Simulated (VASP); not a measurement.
# SiO₂: electron bands, by element

Quartz (SiO₂), trigonal, space group P3₁21 (No. 152); a = 4.929 Å and c = 5.424 Å. Computed with r²SCAN in VASP (5 × 5 × 4 k-points). The size of the dots shows how much of each state lies on each element, as shares of the weight projected on atoms.

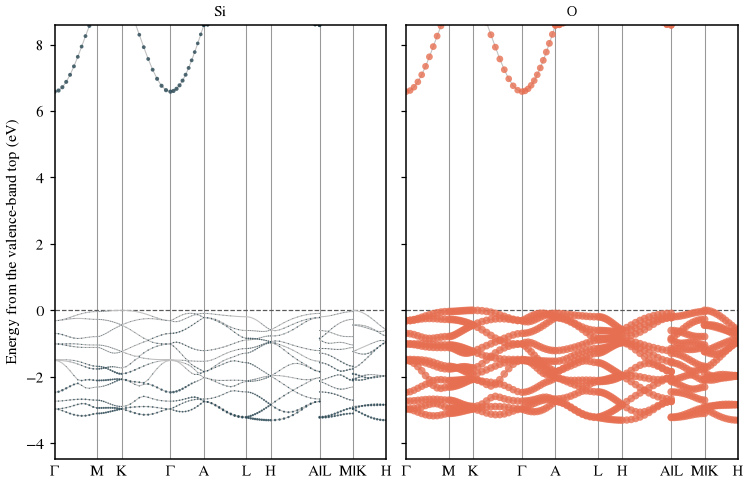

At the valence-band top, at K, nearly all of the weight lies on O. At the conduction-band bottom, at Γ, 71 % of the weight lies on O and 29 % on Si. On the lines shown, the highest filled state is at K, the lowest empty one at Γ. That makes an indirect gap of 6.58 eV. Vertical transitions start at 6.87 eV, between Γ and A (about 9 % of the way from Γ).

Measured cost: 1.9 min on 8 MPI ranks of Intel Xeon 6975P-C (Granite Rapids), shared host (VASP, SCF and bands, r2SCAN, SiO2, 9 atoms, k-mesh 5×5×4, cutoff 520 eV).
